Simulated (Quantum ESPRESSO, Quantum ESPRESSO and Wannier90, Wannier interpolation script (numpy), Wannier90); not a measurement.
# Strain and the Hall conductivities of Au

How sensitive is the Hall response of Au to the lattice?

Program: Quantum ESPRESSO and Wannier90. Level of theory: PBE, plane waves, spinors with spin–orbit coupling; Wannier interpolation. Results are calculated unless marked as measured.

The database entry behind the starting cell differs from later determinations by our own check (0.1 to 0.3 % short, probably kX units), so it need not match the best structure at ambient conditions.

**1. The starting structure**

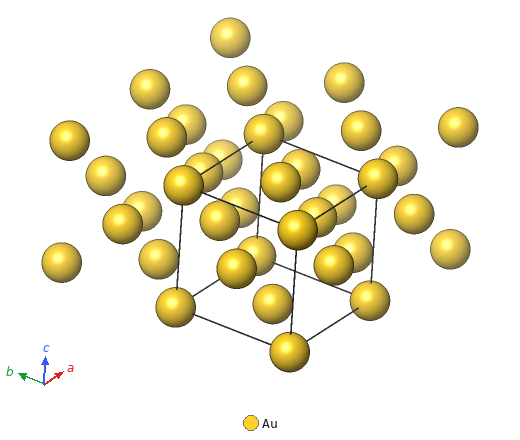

The starting structure, seen from a free direction (gold yellow). 2×2×1 cells are drawn. This picture shows the conventional cell, with its axes. Some periodic images of atoms are drawn too.

Structure file:

```cif
data_structure
_symmetry_space_group_name_H-M 'Fm-3m'
_symmetry_Int_Tables_number 225
_cell_length_a 4.0700
_cell_length_b 4.0700
_cell_length_c 4.0700
_cell_angle_alpha 90.000
_cell_angle_beta 90.000
_cell_angle_gamma 90.000
_cell_volume 67.42
loop_
_atom_site_label
_atom_site_type_symbol
_atom_site_symmetry_multiplicity
_atom_site_Wyckoff_symbol
_atom_site_fract_x
_atom_site_fract_y
_atom_site_fract_z
_atom_site_occupancy
Au1 Au 4 a 0.00000 0.00000 0.00000 1
```

The cell is taken from the Crystallography Open Database. 

**2. Self-consistent run, Quantum ESPRESSO**

Without spin–orbit coupling the spin Hall conductivity of a non-magnetic crystal vanishes, so the run uses two-component states. It also sets the energy scale for the windows of the Wannier step.

scf.in reads:

```
&control
  calculation = 'scf', prefix = 'w', outdir = './tmp', pseudo_dir = './pseudo'
/
&system
  ibrav = 0, nat = 1, ntyp = 1
  ecutwfc = 65
  occupations = 'smearing', smearing = 'fd', degauss = 0.003675
  nbnd = 29
  noncolin = .true., lspinorb = .true.
/
&electrons
  conv_thr = 1e-09, mixing_beta = 0.4, mixing_mode = 'plain', electron_maxstep = 100
/
CELL_PARAMETERS angstrom
 0.00000000 2.03500000 2.03500000
 2.03500000 0.00000000 2.03500000
 2.03500000 2.03500000 0.00000000
ATOMIC_SPECIES
 Au 1.0 Au.upf
ATOMIC_POSITIONS crystal
 Au 0.00000000 0.00000000 0.00000000
K_POINTS automatic
 9 9 9 0 0 0
```

On the command line:

```console
OMP_NUM_THREADS=1 mpirun -n 4 pw.x -nk 4 -in scf.in > scf.out
```

Output:

```text
[excerpt: banner, timings and solver notes left out]
Program PWSCF v.7.5 starts
     bravais-lattice index     =            0
     lattice parameter (alat)  =       5.4385  a.u.
     unit-cell volume          =     113.7417 (a.u.)^3
     number of atoms/cell      =            1
     number of atomic types    =            1
     number of electrons       =        19.00
     number of Kohn-Sham states=           29
[...]
Called by electrons:
     Called by c_bands:
     Called by *egterg:
     Called by h_psi:
                                        0.00s GPU  (     310 calls)
     General routines
     Parallel routines
=------------------------------------------------------------------------------=
   JOB DONE.
=------------------------------------------------------------------------------=
=------------------------------------------------------------------------------=
   JOB DONE.
=------------------------------------------------------------------------------=
[key lines of the parts left out:]
!    total energy              =    -295.40761274 Ry
the Fermi energy is    20.9405 ev
convergence has been achieved in   8 iterations
```

Elapsed: 7.8 s, on 4 MPI ranks of Intel Xeon 6975P-C (Granite Rapids), shared host; 30 s of CPU time.

This step gave:

```yaml
fermi_energy: 20.94 eV
```

The run, held to time reversal, converged; its Fermi energy lies at 20.94 eV on this program's zero.

**3. States on the Wannier mesh**

This interface needs every point of a uniform mesh, without symmetry, and many empty states for the outer window.

nscf.in reads:

```
&control
  calculation = 'nscf', prefix = 'w', outdir = './tmp', pseudo_dir = './pseudo', verbosity = 'low'
/
&system
  ibrav = 0, nat = 1, ntyp = 1
  ecutwfc = 65
  occupations = 'smearing', smearing = 'fd', degauss = 0.003675
  nbnd = 46
  noncolin = .true., lspinorb = .true.
  nosym = .true., noinv = .true.
/
&electrons
  conv_thr = 1e-09, mixing_beta = 0.4, mixing_mode = 'plain', electron_maxstep = 100, diago_full_acc = .true.
/
CELL_PARAMETERS angstrom
 0.00000000 2.03500000 2.03500000
 2.03500000 0.00000000 2.03500000
 2.03500000 2.03500000 0.00000000
ATOMIC_SPECIES
 Au 1.0 Au.upf
ATOMIC_POSITIONS crystal
 Au 0.00000000 0.00000000 0.00000000
K_POINTS crystal
216
 0.0000000000 0.0000000000 0.0000000000 0.00462963
 0.0000000000 0.0000000000 0.1666666667 0.00462963
 0.0000000000 0.0000000000 0.3333333333 0.00462963
 ... (the rest of the uniform mesh)
```

On the command line:

```console
OMP_NUM_THREADS=1 mpirun -n 4 pw.x -nk 4 -in nscf.in > nscf.out
```

Output:

```text
[excerpt: banner, timings and solver notes left out]
[banner, memory and clock lines left out]
     bravais-lattice index     =            0
     lattice parameter (alat)  =       5.4385  a.u.
     unit-cell volume          =     113.7417 (a.u.)^3
     number of atoms/cell      =            1
     number of atomic types    =            1
     number of electrons       =        19.00
     number of Kohn-Sham states=           46
     kinetic-energy cutoff     =      65.0000  Ry
     charge density cutoff     =     260.0000  Ry
[...]
Dense  grid:     7991 G-vectors     FFT dimensions: (  27,  27,  27)
     The potential is recalculated from file :
     ./tmp/w.save/charge-density
     Starting wfcs are   20 randomized atomic wfcs +   26 random wfcs
     Band Structure Calculation
     End of band structure calculation
     Number of k-points >= 100: set verbosity='high' to print the bands.
     the Fermi energy is    21.0702 ev
     (compare with:    20.9405 eV, computed in scf)
     XML data file, pseudopotentials, collected wavefunctions
                                        0.00s GPU  (    1699 calls)
                                        0.00s GPU  (    1699 calls)
```

It took 42 s on 4 MPI ranks.

**4. Overlaps, projections and spin matrices**

Overlaps between neighbouring points give spreads and the position operator; the spin matrices serve the spin current.

pw2wan.in reads:

```
&inputpp
  outdir = './tmp', prefix = 'w', seedname = 'w'
  write_mmn = .true., write_amn = .true., write_spn = .true., spn_formatted = .true.
/
```

On the command line:

```console
OMP_NUM_THREADS=1 mpirun -n 4 pw2wannier90.x -in pw2wan.in > pw2wannier90.out
```

Output:

```text
[excerpt: banner, timings and solver notes left out]
[banner, memory and clock lines left out]
     Reading nscf_save data
     ./tmp/w.save/
     IMPORTANT: XC functional enforced from input :
     Exchange-correlation= PBE
                           (   1   4   3   4   0   0   0)
     Any further DFT definition will be discarded
     Please, verify this is what you really want
     Reading collected, re-writing distributed wavefunctions
      Spin CASE ( non-collinear )
  Wannier mode is: standalone
  -----------------
  *** Reading nnkp
  -----------------
[...]
0.000000    0.000000    0.000000  1  1  1    1.000000
[... cut ...]
  *** Compute  A projections
  Number of local k points =      216
  AMN calculated
  ---------------
  *** Compute  M
  ---------------
  Number of local k points =      216
  MMN calculated
  ------------------
  *** Compute  Spin
  ------------------
  Number of local k points =      216
  SPIN calculated
  *** Orbital terms are not computed
  *** SHC terms are not computed
  ----------------
  *** Write bands
  ----------------
  *** Plot info is not printed
  *** Parity info is not printed
  ------------
  *** Stop pp
  ------------
     Internal routines:
     Internal routines:
```

Run time: 16 s. Hardware: 4 MPI ranks.

**5. Wannier90**

The subspace is chosen for smoothness across the zone with the frozen states kept; with no localisation steps the functions are the projections of the trial orbitals on that subspace.

w.win reads:

```
num_wann = 18
num_bands = 38
exclude_bands = 1-8
dis_win_max = 58.09
dis_froz_max = 23.94
dis_num_iter = 40
dis_conv_tol = 1e-7
dis_mix_ratio = 0.8
num_iter = 0
conv_tol = 1e-6
conv_window = 4
num_print_cycles = 50
guiding_centres = true
spinors = true
spn_formatted = true
write_u_matrices = true
begin projections
f=0.000000,0.000000,0.000000:s;p;d
end projections
begin unit_cell_cart
ang
 0.00000000 2.03500000 2.03500000
 2.03500000 0.00000000 2.03500000
 2.03500000 2.03500000 0.00000000
end unit_cell_cart
begin atoms_frac
Au 0.00000000 0.00000000 0.00000000
end atoms_frac
mp_grid = 6 6 6
begin kpoints
 0.0000000000 0.0000000000 0.0000000000
 0.0000000000 0.0000000000 0.1666666667
 0.0000000000 0.0000000000 0.3333333333
 ... (the rest of the uniform mesh)
end kpoints
```

On the command line:

```console
OMP_NUM_THREADS=1 mpirun -n 4 wannier90.x w > wannier90.out
```

Output:

```text
[excerpt: banners, tables of k-points and intermediate centres left out]
                                    SYSTEM
                                    ------
                              Lattice Vectors (Ang)
                    a_1     0.000000   2.035000   2.035000
                    a_2     2.035000   0.000000   2.035000
                    a_3     2.035000   2.035000   0.000000
                   Unit Cell Volume:      16.85479  (Ang^3)
                        Reciprocal-Space Vectors (Ang^-1)
                    b_1    -1.543780   1.543780   1.543780
[...]
 All done: wannier90 exiting
```

Wannier90's subspace iteration was stopped at its cap, which is common practice; the check of the interpolation is the first test of the model.

Numbers from this step:

```yaml
gauge_invariant_spread: 14.00 Å²
diagonal_spread: 0.001133 Å²
off_diagonal_spread: 10.16 Å²
total_spread: 24.17 Å²
```

Interpolated by postw90 (geninterp) along a path through the zone, the model misses the run's bands near the Fermi energy by 16 meV r.m.s. (46 meV at most).

**6. Sums over the zone**

The spin Berry curvature peaks sharply where spin–orbit coupling splits states near the Fermi energy, so the sum is repeated on finer meshes, and a temperature smooths the occupation step.

A script takes Wannier90's subspace and gauge as they are, with no iterations of its own, and reads the exact spin matrices. Pairs of states closer than 0.02 eV are damped in the spin and orbital sums (the key broadening serves the optics alone). Meshes are rounded to multiples of the Wannier mesh, and the results are averaged over the point group, which imposes its zeros and equalities. 

berry.in reads:

```
seed = w
model = wannier90
reduce_mesh = true
fermi_energy = 20.94051
temperature = 300
threads = 4
electrons = 11
meshes = 42 42 42  90 90 90  132 132 132
outer_window = 10.84 58.09
frozen_window = 10.84 23.94
broadening = 0.1
```

On the command line:

```console
python berry.py berry.in
```

Output:

```text
Wannier interpolation of Berry-phase quantities

 bands 38, functions 18, k-points 216 (6 6 6), neighbours 8
 states in the outer window: 32 to 36; frozen: 10 to 12
 subspace: Omega_I = 14.0043 A^2 [...]; least singular value of the projections 1.68e-01; [...]; share on the trial orbitals 0.9959
 total spread 24.1654 A^2
   n      centre (A)                     spread (A^2)
   1    0.0000    0.0000    0.0000     1.8629
   2    0.0000    0.0000    0.0000     1.8629
   3    0.0000    0.0000    0.0000     2.0963
   4    0.0000    0.0000    0.0000     2.0963
   5    0.0000    0.0000    0.0000     2.0963
   6    0.0000    0.0000    0.0000     2.0963
[...]
sums are averaged over 96 operations of the point group (48 with time reversal)
 Fermi level of the model for 11 electrons at 300 K: 21.1111 eV (+171 meV from the typed one)
 model ready after 4 s

 anomalous Hall conductivity at the Fermi level (S/cm)
   mesh            T = 0: yz          zx          xy    |  T: yz          zx          xy       seconds   points summed
   42   42   42          0.0         0.0         0.0  |         0.0         0.0         0.0      11.0     74088
   90   90   90          0.0         0.0         0.0  |         0.0         0.0         0.0       4.1     25920
  132  132  132          0.0         0.0         0.0  |         0.0         0.0         0.0      10.8     70848
 mesh 42 42 42: spin Hall z:xy x:yz y:zx     360.5     360.5     360.5; orbital    -806.2    -806.2    -806.2; Nernst   0.000   0.000   0.000
 mesh 90 90 90: spin Hall z:xy x:yz y:zx     360.2     360.2     360.2; orbital    -805.3    -805.3    -805.3; Nernst   0.000   0.000   0.000
 mesh 132 132 132: spin Hall z:xy x:yz y:zx     360.2     360.2     360.2; orbital    -805.7    -805.7    -805.7; Nernst   0.000   0.000   0.000
 largest part removed by the averaging on the shifted mesh 42 42 42 (noise of model and mesh): ahc 0, shc 0, ohc 1

 at the Fermi level, T = 300 K: states below 11.000, density of states 0.294 /eV a cell
[...]
plasma energies xx yy zz (eV):    8.718    8.718    8.718
[...]
spin Hall conductivity ((hbar/e) S/cm); rows current, columns field
   x         0.0        0.0        0.0
             0.0        0.0      360.2
             0.0     -360.2        0.0
   y         0.0        0.0     -360.2
             0.0        0.0        0.0
           360.2        0.0        0.0
   z         0.0      360.2        0.0
          -360.2        0.0        0.0
             0.0        0.0        0.0
 orbital (atom-centred) Hall conductivity ((hbar/e) S/cm); rows current, columns field
   x         0.0        0.0        0.0
             0.0        0.0     -805.7
             0.0      805.7        0.0
   y         0.0        0.0      805.7
             0.0        0.0        0.0
          -805.7        0.0        0.0
   z         0.0     -805.7        0.0
           805.7        0.0        0.0
             0.0        0.0        0.0
[...]
done after 30 s
```

The job ended after 30 s (4 threads; peak memory 0.26 GiB; 1.8 min of CPU time).

Counting electrons on the dense mesh moves the Fermi energy by +171 meV from the typed one; the mesh and smearing of the self-consistent run and the miss of the model all enter. All sums of the script use the moved value.

The model follows the run's bands within 1.5 eV of the Fermi energy to 16 meV r.m.s. and 46 meV at worst, inside the 50 and 400 meV that were set as limits.

On the meshes from coarse to fine the spin Hall component z:xy at 300 K reads 360, 360 and 360 (hbar/e) S/cm. The last step changes it by under 1 %, so at the Fermi energy the sum has settled for this model.

T = 300 K, mesh [132, 132, 132]. Spin Hall conductivity, z:xy = x:yz = y:zx against shift of the Fermi energy, zero at the neutral filling:

```csv
shift of the Fermi energy (eV),"spin Hall conductivity, z:xy = x:yz = y:zx ((hbar/e) S/cm)"
-1.4,1046
-1.2,829
-1.0,692
-0.8,593
-0.6,514
-0.4,452
-0.2,401
0.0,360
0.2,327
0.4,299
0.6,277
0.8,258
1.0,243
1.2,231
1.4,222
```

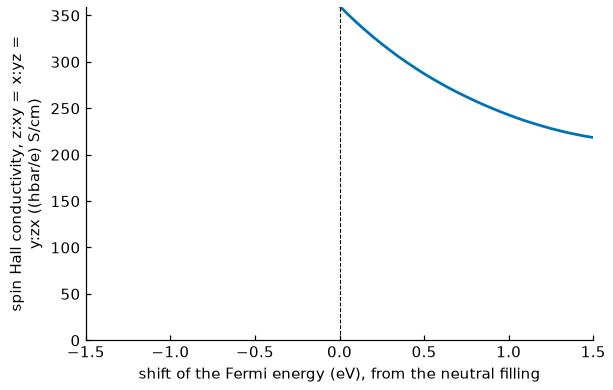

Spin Hall conductivity, z:xy = x:yz = y:zx against shift of the Fermi energy.

**7. The state with spin–orbit coupling, Quantum ESPRESSO**

The cell is changed (axial strain +0.080, counted from the unstrained cell), and the chain is run anew.

The cell differs from the one that the last finished run ended in (a 2.878 → 2.944 Å, b 2.878 → 2.944 Å, c 2.878 → 2.769 Å, α 60.0 → 61.9°, β 60.0 → 61.9°, γ 60.0 → 56.1°).

Changes to scf.in since step 2:

```diff
@@ -14,5 +14,5 @@
 CELL_PARAMETERS angstrom
- 0.00000000 2.03500000 2.03500000
- 2.03500000 0.00000000 2.03500000
- 2.03500000 2.03500000 0.00000000
+ 0.00000000 1.95817966 2.19780000
+ 1.95817966 0.00000000 2.19780000
+ 1.95817966 1.95817966 0.00000000
 ATOMIC_SPECIES
```

On the command line:

```console
OMP_NUM_THREADS=1 mpirun -n 4 pw.x -nk 4 -in scf.in > scf.out
```

Output:

```text
[excerpt: banner, timings and solver notes left out]
[banner, memory and clock lines left out]
     bravais-lattice index     =            0
     lattice parameter (alat)  =       5.5626  a.u.
     unit-cell volume          =     113.7417 (a.u.)^3
     number of atoms/cell      =            1
     number of atomic types    =            1
     number of electrons       =        19.00
     number of Kohn-Sham states=           29
[...]
The total energy is F=E-TS. E is the sum of the following terms:
     one-electron contribution =     -81.23515009 Ry
     hartree contribution      =      51.67298810 Ry
     xc contribution           =     -50.72298933 Ry
     ewald contribution        =    -215.11931448 Ry
     convergence has been achieved in   8 iterations
     XML data file, charge density, pseudopotentials, collected wavefunctions
                                        0.00s GPU  (     604 calls)
                                        0.00s GPU  (     604 calls)
[key lines of the parts left out:]
!    total energy              =    -295.40460558 Ry
the Fermi energy is    21.1881 ev
```

It took 14 s on 4 MPI ranks; 53 s of CPU time.

Numbers from this step:

| Quantity | Value |
| --- | --- |
| Fermi energy | 21.19 eV |

The run, held to time reversal, converged; its Fermi energy lies at 21.19 eV on this program's zero.

**8. Wannier90**

Wannier90 is run for this member, with no localisation steps.

Changes to w.win since step 5:

```diff
@@ -3,4 +3,4 @@
 exclude_bands = 1-8
-dis_win_max = 58.09
-dis_froz_max = 23.94
+dis_win_max = 59.17
+dis_froz_max = 24.19
 dis_num_iter = 40
@@ -21,5 +21,5 @@
 ang
- 0.00000000 2.03500000 2.03500000
- 2.03500000 0.00000000 2.03500000
- 2.03500000 2.03500000 0.00000000
+ 0.00000000 1.95817966 2.19780000
+ 1.95817966 0.00000000 2.19780000
+ 1.95817966 1.95817966 0.00000000
 end unit_cell_cart
```

On the command line:

```console
OMP_NUM_THREADS=1 mpirun -n 4 wannier90.x w > wannier90.out
```

Output:

```text
[excerpt: banners, tables of k-points and intermediate centres left out]
                                    SYSTEM
                                    ------
                              Lattice Vectors (Ang)
                    a_1     0.000000   1.958180   2.197800
                    a_2     1.958180   0.000000   2.197800
                    a_3     1.958180   1.958180   0.000000
                   Unit Cell Volume:      16.85479  (Ang^3)
                        Reciprocal-Space Vectors (Ang^-1)
                    b_1    -1.604343   1.604343   1.429426
[...]
 All done: wannier90 exiting
```

Wannier90's subspace iteration was stopped at its cap, which is common practice; the check of the interpolation is the first test of the model.

This step gave:

| Item | Value |
| --- | --- |
| gauge-invariant spread | 13.74 Å² |
| diagonal spread | 0.001692 Å² |
| off-diagonal spread | 9.889 Å² |
| total spread | 23.63 Å² |

Interpolated by postw90 (geninterp) along a path through the zone, the model misses the run's bands near the Fermi energy by 16 meV r.m.s. (58 meV at most).

[end of part 1 of 2]

[Logs and program files are shortened in this print: banners, set-up blocks, solver, clock and traceback lines can be left out without a mark of their own.]

[Logs are printed without paths, hosts, clocks, repeated set-up lines and the standing remarks that a program may print on its own settings, such as how far it seeks lower states.]

[Hosts, paths, dates, database ids (printed as entryN), source tags and the programs' standing remarks are cut or masked in the printed files.]

[Where a cell is said to come from a database of computed structures, the database is the Materials Project.]

[Lattice constants of own cells that a recipe calls measured were typed without a cited source.]
